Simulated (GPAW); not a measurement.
# Angle-resolved view of monolayer P, part 2 of 2

How far below the vacuum do the levels of monolayer P lie, and where along the normal do they sit?

GPAW 26.7.0; DFT, PBEsol, PAW datasets of GPAW, plane waves, scalar-relativistic.

So far: The starting structure; Relaxation.

**3. Bands by layer**

The main run: bands along the zone's path, the DOS and the planar potential.

Contents of run.py:

```python
import json
import numpy as np
from ase import Atoms
from ase.parallel import paropen
from gpaw import GPAW, PW, FermiDirac, Mixer, MixerDif, setup_paths

setup_paths.insert(0, '.')
atoms = Atoms(['P', 'P', 'P', 'P'],
              cell=[[4.3793, 0.0, 0.0], [0.0, 3.3164, 0.0], [0.0, 0.0, 17.130768]],
              scaled_positions=[[0.419407, -0.0, 0.561994], [0.080593, 0.5, 0.561994], [0.919407, 0.5, 0.438006], [0.580593, 0.0, 0.438006]],
              pbc=(True, True, True))
params = dict(mode=PW(420),
              xc='PBEsol',
              kpts={'size': (6, 8, 1), 'gamma': True},
              occupations=FermiDirac(0.02),
              nbands=-8,
              maxiter=200,
              txt='gs.txt',
              mixer=Mixer(0.05, 8, 80))
atoms.calc = calc = GPAW(**params)
atoms.get_potential_energy()
ef = calc.get_fermi_level()
nk, ns = len(calc.get_ibz_k_points()), calc.get_number_of_spins()
out = dict(free=atoms.get_potential_energy(force_consistent=True), ef=ef, nel=calc.get_number_of_electrons(), cell=atoms.cell[:], frac=atoms.get_scaled_positions(wrap=False),
           eig=[[calc.get_eigenvalues(k, s) for k in range(nk)] for s in range(ns)], forces=atoms.get_forces(apply_constraint=False))
out['v'] = calc.get_electrostatic_potential().mean(axis=(0, 1))
out['site_potential'] = calc.get_atomic_electrostatic_potentials()
dos = calc.dos(shift_fermi_level=False)
e = ef + np.arange(-30, 12, 0.05)
out['e'], out['dos'] = e - ef, dos.raw_dos(e, width=0.12)
kpts = [[0.5, 0.0, 0.0], [0.45, 0.0, 0.0], [0.4, 0.0, 0.0], [0.35, 0.0, 0.0], ..., [0.5, 0.035714, 0.0]]  # list cut here
bands = calc.fixed_density(kpts=kpts, symmetry='off', txt='bands.txt', convergence={'bands': -2})
out['band_e'] = [[bands.get_eigenvalues(k, s) for k in range(len(kpts))] for s in range(ns)]
bands.write('bands.gpw', mode='all')
with paropen('out.json', 'w') as f:
    json.dump(out, f, default=lambda a: a.tolist())
```

Run with:

```
gpaw-setup -f PBEsol P > setup.log
OMP_NUM_THREADS=1 mpirun -n 2 gpaw python run.py > run.log
```

Numbers of over 12 decimals in the logs are rounded to 6 here.

Output:

```text
__  _  _
 | _ |_)|_||  |
 |__||  | ||/\| - 26.7.0

units:  Angstrom and eV
cores:  2
OpenMP: True

Versions:

Paths:
        _gpaw.cpython-312-x86_64-linux-gnu.so

Git-hashes:

OMP_NUM_THREADS: 1

Environment variables:
  GPAW_CPUPY:          False
  GPAW_DEBUG:          False
  GPAW_MPI_BACKEND:    cgpaw
  GPAW_MPI_OPTIONS:    None
  GPAW_NO_C_EXTENSION: False
  GPAW_NO_GPU_MPI:     False
  GPAW_TRACE:          False
  GPAW_USE_GPUS:       False

Input parameters:
  mode=PW(ecut=420.0),
  kpts=MonkhorstPack(size=(6, 8, 1), gamma=True),
  maxiter=200,
  mixer=Pulay(name='pulay', nmaxold=8, beta=0.05, weight=80, sigma=0.015, g_ss=None),
  nbands=-8,
  occupations=Occupations(name='fermi-dirac', width=0.02, fixmagmom=False),
  xc=XC(name='PBEsol')

Diagonalizing LCAO Hamiltonian
Converting LCAO to pw mode
   .----------.
  /|          |
 * |          |
 | |          |
 | |          |
 | |          |
 | |          |
 | |          |
 | |          |
 | |          |
 | P          |
 | |  P       |
 | |          |
 | |        P |
 | |   P      |
 | |          |
 | |          |
 | |          |
 | |          |
 | |          |
 | |          |
 | .----------.
 |/          /
 *----------*

Atoms  # Å, Bohr magnetons
|   | symbol |        x |        y |        z |    initial magnetic moments |
|---|--------|----------|----------|----------|-----------------------------|
| 0 |      P | 1.836709 | 0.000000 | 9.627389 | ( 0.0000,  0.0000,  0.0000) |
| 1 |      P | 0.352941 | 1.658200 | 9.627389 | ( 0.0000,  0.0000,  0.0000) |
| 2 |      P | 4.026359 | 1.658200 | 7.503379 | ( 0.0000,  0.0000,  0.0000) |
| 3 |      P | 2.542591 | 0.000000 | 7.503379 | ( 0.0000,  0.0000,  0.0000) |

Unit cell  # Å
| periodic |        x |        y |         z |   lengths |    angles |
|----------|----------|----------|-----------|-----------|-----------|
|      yes | 4.379300 | 0.000000 |  0.000000 |  4.379300 | 90.000000 |
|      yes | 0.000000 | 3.316400 |  0.000000 |  3.316400 | 90.000000 |
|      yes | 0.000000 | 0.000000 | 17.130768 | 17.130768 | 90.000000 |

Number of symmetries: 4
Symmetry operations  # r_c * U_cc + t_c -> r_c
|   | kind |            matrix            |
|---|------|------------------------------|
| 0 |  E   |  1, 0, 0,  0, 1, 0,  0, 0, 1 |
| 1 |  σ   |  1, 0, 0,  0,-1, 0,  0, 0, 1 |
| 2 |  C2  | -1, 0, 0,  0, 1, 0,  0, 0,-1 |
| 3 |  i   | -1, 0, 0,  0,-1, 0,  0, 0,-1 |

BZ-sampling:
  Number of BZ points: 48
  Number of IBZ points: 20

  Monkhorst-Pack size: [6, 8, 1]
  Monkhorst-Pack shift: [0.083333, 0.0625, 0.0]

K-points  # in reciprocal-cell coordinates
|     |                                coordinates |     weight |
|-----|--------------------------------------------|------------|
|   0 | (  0.00000000,   0.00000000,   0.00000000) | 0.02083333 |
|   1 | (  0.00000000,   0.12500000,   0.00000000) | 0.04166667 |
|   2 | (  0.00000000,   0.25000000,   0.00000000) | 0.04166667 |
|   3 | (  0.00000000,   0.37500000,   0.00000000) | 0.04166667 |
|   4 | (  0.00000000,   0.50000000,   0.00000000) | 0.02083333 |
|   5 | (  0.16666667,   0.00000000,   0.00000000) | 0.04166667 |
|   6 | (  0.16666667,   0.12500000,   0.00000000) | 0.08333333 |
|   7 | (  0.16666667,   0.25000000,   0.00000000) | 0.08333333 |
|   8 | (  0.16666667,   0.37500000,   0.00000000) | 0.08333333 |
|   9 | (  0.16666667,   0.50000000,   0.00000000) | 0.04166667 |
| ... |                                            |            |
|  19 | (  0.50000000,   0.50000000,   0.00000000) | 0.02083333 |

Plane wave coefficients: 4905
Cutoff: 420.0 eV

Spin-components: 1 (collinear spins)
Bands:           18
Projectors:      20
Spin-degeneracy: 2
Datatype:        complex128

  Storage: CPU
  Wave functions: 28_252_800 bytes (14_126_400 per core)
  Projectors: 28_252_800 bytes (14_126_400 per core)

Parallelization:
  kpt:    2
  domain: 1
  band:   1

Density:
  Valence electrons: 20.0
  Components: 1
  Grid points: [21 16 81]
  Charge: 0.0  # |e|

Potential:
  Grid points: [21 16 81]

species:
  P:
    name:    Phosphorus
    Z:       15.0
    valence: 5
    core:    10
    charge:  0.0  # [|e|]
    compensation charges:
      type: gauss
      rc: 0.30  # [Å]
      lmax: 2
    cutoffs:
      filter: 1.69  # [Å]
      core: 1.81  # [Å]
    projectors
    | kind |    occ | energy [eV] | rcut [Å] |
    |------|--------|-------------|----------|
    |   3s |  2.000 |     -13.916 |    0.953 |
    |   3p |  3.000 |      -5.479 |    0.953 |
    |    s |        |      13.296 |    0.953 |
    |    p |        |      21.732 |    0.953 |
    |    d |        |       0.000 |    0.953 |

    Using partial waves for P as LCAO basis

Reference energy: -37147.566971  # eV

eigensolver:
  PPCG
  Converge bands: occupied
  niter=2

density mixing:
  Pulay-Mixer
  Linear mixing parameters: 0.05
  Old densities: 8
  Fourier metric: weight=80, sigma=0.015

occupation numbers:
  Fermi-Dirac:
    width: 0.0200  # eV

poisson solver:
  ecut: 3360.0  # eV

xc functional:
  name: PBEsol with 2 nearest neighbor stencil

Initialization done in: 1.997 s

convergence criteria:
- Maximum [total energy] change in last 3 cyles: 0.0005 eV / valence electron
- Maximum integral of absolute [dens]ity change: 0.0001 electrons / valence electron
- Maximum integral of absolute [eigenst]ate change: 4e-08 eV^2 / valence electron
maximum number of iterations: 200

SCF iterations
|iter     |     time |      energy | eigst |  dens |
|---------|----------|-------------|-------|-------|
|iter:   1|          |  -22.790815 | +0.20 |       |
|iter:   2|          |  -22.834563 | -1.35 | -1.00 |
|iter:   3|          |  -22.696064 | -2.38 | -1.03 |
|iter:   4|          |  -22.685766 | -2.81 | -1.42 |
|iter:   5|          |  -22.682843 | -3.11 | -1.86 |
|iter:   6|          |  -22.681876c| -4.06 | -2.12 |
|iter:   7|          |  -22.681274c| -4.02 | -2.39 |
|iter:   8|          |  -22.681274c| -5.29 | -2.87 |
|iter:   9|          |  -22.681248c| -5.29 | -2.88 |
|iter:  10|          |  -22.681233c| -5.66 | -3.28 |
|iter:  11|          |  -22.681232c| -6.58 | -3.65 |
|iter:  12|          |  -22.681231c| -7.05 | -3.99 |
|iter:  13|          |  -22.681231c| -7.60c| -4.49c|

Converged in 13 steps
SCF loop duration: 20.139 s (1.549 s/step)
Energy contributions relative to reference atoms: (reference = -37147.566971)

Energy contributions:
  Kinetic:          23.255916
  Coulomb:         -22.567183
  Zero:             -0.086353
  External:          0.000000
  Xc:              -23.283612
  Entropy:          -0.000000
  Spinorbit:         0.000000
  ----------------------------
  Free energy:     -22.681231
  Extrapolated:    -22.681231

dipole moment: (0.000006, -17.980618, 0.000024)  # |e|*Ang

Fermi level: -1.194
Eigenvalues  # (at kpt = [0.000, 0.000, 0.000])
| band index |      eig [eV] | occ [0-2] |
|------------|---------------|-----------|
|          0 |       -16.781 |     2.000 |
|        ... |               |           |
|          2 |       -10.538 |     2.000 |
|          3 |        -7.384 |     2.000 |
|          4 |        -6.330 |     2.000 |
|          5 |        -5.985 |     2.000 |
|          6 |        -5.165 |     2.000 |
|          7 |        -3.469 |     2.000 |
|          8 |        -3.398 |     2.000 |
|          9 |        -1.532 |     2.000 |
|         10 |        -0.857 |     0.000 |
|         11 |        -0.193 |     0.000 |
|         12 |         1.015 |     0.000 |
|         13 |         1.866 |     0.000 |
|         14 |         2.875 |     0.000 |
|         15 |         2.905 |     0.000 |
|         16 |         4.015 |     0.000 |
|         17 |         4.575 |     0.000 |

Gap: 0.675 eV
Transition (v -> c):
  (s=0, k=0, n=9, [0.00, 0.00, 0.00]) -> (s=0, k=0, n=10, [0.00, 0.00, 0.00])
No difference between direct/indirect transitions

Forces  # eV/Ang
|        x |       y |        z |
|----------|---------|----------|
|  0.00045 | 0.00000 | -0.00420 |  # P    0
| -0.00044 | 0.00000 | -0.00420 |  # P    1
|  0.00044 | 0.00000 |  0.00420 |  # P    2
| -0.00045 | 0.00000 |  0.00420 |  # P    3

Force computation time: 0.168  # s
```

Wall time 71 s (2 MPI ranks of Intel Xeon at 2.80GHz (Skylake/Cascade Lake), shared host); 2.3 min of CPU time.

This step gave:

```yaml
free_energy: -22.68 eV
fermi_energy: -1.194 eV
gap_on_the_k_mesh: 0.6754 eV
ionisation_potential_upper_face: 4.897 eV
upper_vacuum_level_less_the_lowest_empty_level_kohn_sham_affinity: 4.222 eV
ionisation_potential_lower_face: 4.897 eV
```

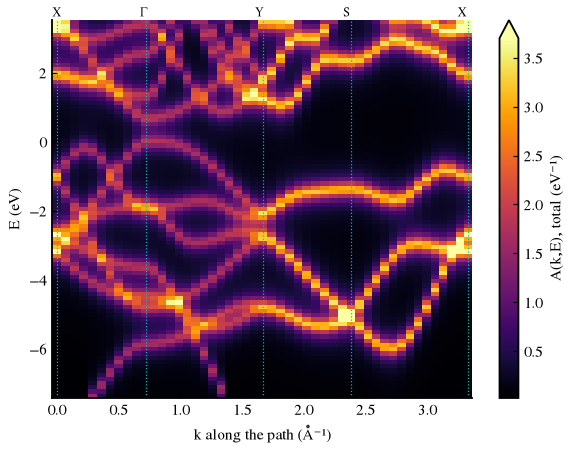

A(k,E), total over k along the path and E. Zero: valence-band maximum.

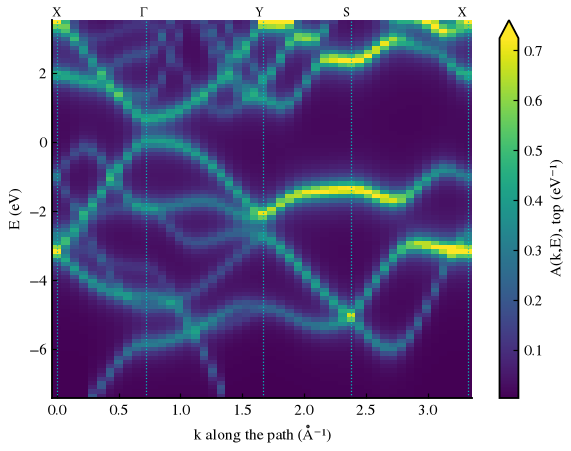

A(k,E), top over k along the path and E. Zero: valence-band maximum.

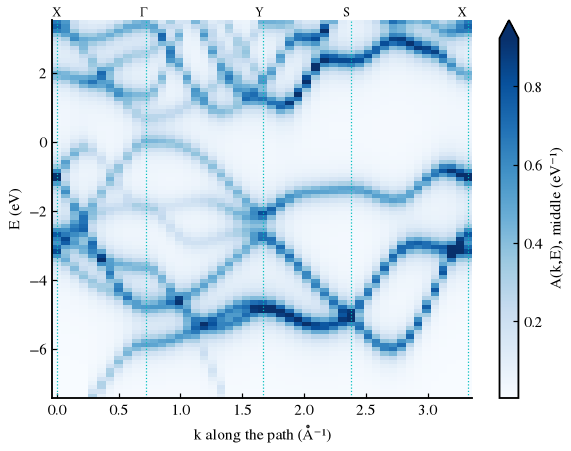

A(k,E), middle over k along the path and E. Zero: valence-band maximum.

Peaks of A(k,E) at the labelled points: for each region the eleven nearest the zero at most, each over 6 % of that point's highest, and the highest may be left out; weight and spread sum the levels within three half widths or 0.3 eV, so near peaks share levels. Peaks of the spectral function, the first 40 of 70 rows:

| point | weight on | E (eV) | A (1/eV) | weight near the peak | rms spread of levels (eV) |
| --- | --- | --- | --- | --- | --- |
| X | total | -3.16 | 3.682 | 4 | 0.246 |
| X | total | -2.68 | 3.696 | 4 | 0.246 |
| X | total | -1.02 | 3.281 | 2 | 0 |
| X | total | 1.94 | 3.324 | 2 | 0 |
| X | total | 3.32 | 4.376 | 4 | 0.145 |
| X | total | 3.54 | 4.356 | 4 | 0.145 |
| X | top | -3.16 | 0.772 | 0.586 | 0.198 |
| X | top | -1.02 | 0.299 | 0.18 | 0 |
| X | top | 1.94 | 0.466 | 0.28 | 0 |
| X | top | 3.56 | 0.866 | 0.647 | 0.126 |
| X | middle | -3.16 | 0.838 | 0.878 | 0.245 |
| X | middle | -2.68 | 0.787 | 0.878 | 0.245 |
| X | middle | -1.02 | 1.051 | 0.648 | 0 |
| X | middle | 1.94 | 0.469 | 0.278 | 0 |
| X | middle | 3.3 | 0.752 | 0.643 | 0.144 |
| Γ | total | -5.84 | 1.704 | 1 | 0 |
| Γ | total | -4.78 | 2.137 | 2 | 0.173 |
| Γ | total | -4.48 | 2.161 | 2 | 0.173 |
| Γ | total | -3.64 | 1.796 | 1 | 0 |
| Γ | total | -1.9 | 3.169 | 2 | 0.036 |
| Γ | total | 0 | 1.823 | 1 | 0 |
| Γ | total | 0.68 | 1.916 | 1 | 0 |
| Γ | total | 1.34 | 1.849 | 1 | 0 |
| Γ | total | 2.54 | 1.788 | 1 | 0 |
| Γ | total | 3.4 | 1.829 | 1 | 0 |
| Γ | top | -5.84 | 0.312 | 0.188 | 0 |
| Γ | top | -4.46 | 0.289 | 0.242 | 0.168 |
| Γ | top | -3.64 | 0.11 | 0.051 | 0 |
| Γ | top | -1.92 | 0.402 | 0.252 | 0.034 |
| Γ | top | 0 | 0.397 | 0.221 | 0 |
| Γ | top | 0.68 | 0.456 | 0.255 | 0 |
| Γ | top | 1.32 | 0.22 | 0.105 | 0 |
| Γ | top | 2.54 | 0.183 | 0.099 | 0 |
| Γ | top | 3.42 | 0.118 | 0.043 | 0 |
| Γ | middle | -5.84 | 0.527 | 0.317 | 0 |
| Γ | middle | -4.8 | 0.547 | 0.371 | 0.13 |
| Γ | middle | -3.64 | 0.442 | 0.259 | 0 |
| Γ | middle | -1.9 | 0.319 | 0.195 | 0.035 |
| Γ | middle | 0 | 0.435 | 0.251 | 0 |
| Γ | middle | 0.68 | 0.296 | 0.139 | 0 |

From the valence-band maximum. Table of planar mean, electrostatic potential by z:

| z (Å) | planar mean, electrostatic potential (eV) |
| --- | --- |
| 0 | 4.90 |
| 1 | 4.90 |
| 2 | 4.90 |
| 3 | 4.90 |
| 4 | 4.90 |
| 5 | 4.87 |
| 6 | 4.23 |
| 7 | -7.17 |
| 8 | -8.23 |
| 9 | -4.91 |
| 10 | -11.4 |
| 11 | 3.91 |
| 12 | 4.85 |
| 13 | 4.90 |
| 14 | 4.90 |
| 15 | 4.90 |
| 16 | 4.90 |
| 17 | 4.90 |

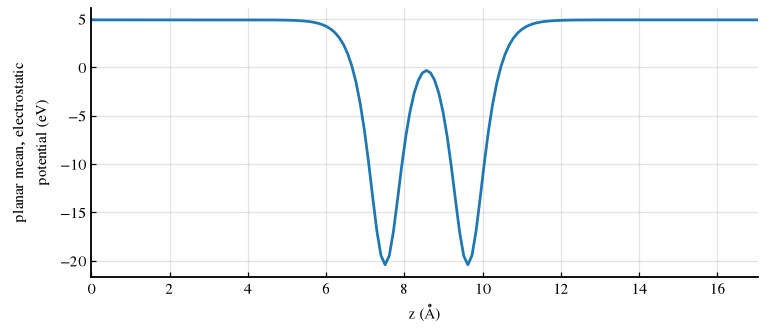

Planar mean, electrostatic potential, plotted against z.

The DOS has structure finer than the step of the table below, so its rows give means over 1 eV, whole bins alone (the curve runs from -16.5 to 4.59 eV). Peaks (eV: height): -9.2: 3.84, -3.4: 4.37, 2.5: 4.66, 2.9: 4.02, 3.2: 3.72, 3.7: 4.06, 4.5: 4.16.

DOS against E, zero at the valence-band maximum; means over each step:

| E (eV) | DOS (states/eV/cell) |
| --- | --- |
| -16 | 2.7e-4 |
| -15 | 0.568 |
| -14 | 0.868 |
| -13 | 1.11 |
| -12 | 1.22 |
| -11 | 0.381 |
| -10 | 0.949 |
| -9 | 1.43 |
| -8 | 0.757 |
| -7 | 0.299 |
| -6 | 1.41 |
| -5 | 2.20 |
| -4 | 1.78 |
| -3 | 2.49 |
| -2 | 2.27 |
| -1 | 2.00 |
| 0 | 0.262 |
| 1 | 0.992 |
| 2 | 2.72 |
| 3 | 3.25 |
| 4 | 2.55 |

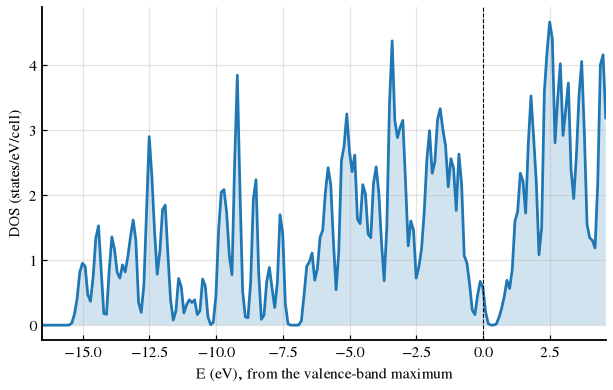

DOS, plotted against E.

Electrostatic potential energy averaged over the atom's compensation charge by atom:

| atom | electrostatic potential energy averaged over the atom's compensation charge (eV) |
| --- | --- |
| P1 | -116 |
| P2 | -116 |
| P3 | -116 |
| P4 | -116 |

States with weight above 0.08 nearest the zero at X of the zone, within the window kept, -7.4 to 3.6 eV (levels that the program groups as degenerate share a row):

| E (eV) | weight, total | weight, top | weight, middle |
| --- | --- | --- | --- |
| -3.17 | 2.00 | 0.47 | 0.46 |
| -2.68 | 2.00 | 0.12 | 0.42 |
| -1.02 | 2.00 | 0.18 | 0.65 |
| 1.94 | 2.00 | 0.28 | 0.28 |
| 3.28 | 2.00 | 0.16 | 0.37 |
| 3.57 | 2.00 | 0.49 | 0.27 |

States with weight above 0.08 nearest the zero at Γ of the zone, within the window kept, -7.4 to 3.6 eV (levels that the program groups as degenerate share a row):

| E (eV) | weight, total | weight, top | weight, middle |
| --- | --- | --- | --- |
| -4.80 | 1.00 | 0.10 | 0.31 |
| -4.45 | 1.00 | 0.15 | 0.06 |
| -3.63 | 1.00 | 0.05 | 0.26 |
| -1.94 | 1.00 | 0.17 | 0.09 |
| -1.87 | 1.00 | 0.08 | 0.11 |
| 0.00 | 1.00 | 0.22 | 0.25 |
| 0.68 | 1.00 | 0.26 | 0.14 |
| 1.34 | 1.00 | 0.10 | 0.24 |
| 2.55 | 1.00 | 0.10 | 0.17 |
| 3.40 | 1.00 | 0.04 | 0.30 |

States with weight above 0.08 nearest the zero at Y of the zone, within the window kept, -7.4 to 3.6 eV (levels that the program groups as degenerate share a row):

| E (eV) | weight, total | weight, top | weight, middle |
| --- | --- | --- | --- |
| -4.81 | 2.00 | 0.15 | 0.70 |
| -2.76 | 2.00 | 0.20 | 0.43 |
| -2.09 | 2.00 | 0.42 | 0.48 |
| 1.24 | 2.00 | 0.23 | 0.39 |
| 1.80 | 2.00 | 0.23 | 0.32 |
| 3.44 | 2.00 | 0.49 | 0.28 |

States with weight above 0.08 nearest the zero at S of the zone, within the window kept, -7.4 to 3.6 eV (levels that the program groups as degenerate share a row):

| E (eV) | weight, total | weight, top | weight, middle |
| --- | --- | --- | --- |
| -5.08 | 2.00 | 0.21 | 0.45 |
| -5.01 | 2.00 | 0.22 | 0.40 |
| -1.38 | 2.00 | 0.48 | 0.33 |
| 2.34 | 2.00 | 0.46 | 0.51 |

The largest force component on a free atom is 0.004 eV/Å, so the atoms are at rest for these settings too.

**4. Outcome**

```json
{"ionisation potential": "4.90 eV", "electron affinity (Kohn–Sham)": "4.22 eV"}
```

**Reading.** The valence top of monolayer P lies 4.90 eV below the vacuum and the lowest empty level 4.22 eV. The gap on the path is nearly direct (the least direct gap, at Γ, is within 0.03 eV). The in-plane lattice is the parent's, not this functional's own, and band edges are sensitive to such strain. The affinity uses the Kohn–Sham gap, which is too small, so the true affinity is lower and the true ionisation potential usually higher.

[Logs are printed without paths, hosts, clocks, repeated set-up lines and the standing remarks that a program may print on its own settings, such as how far it seeks lower states.]

[Hosts, paths, dates, database ids (printed as entryN), source tags and the programs' standing remarks are cut or masked in the printed files.]

[Maps of the electrostatic potential energy from the unnamed code leave out the sawtooth potential of an applied field or a dipole correction, so their vacuum need not be flat; work functions include it.]
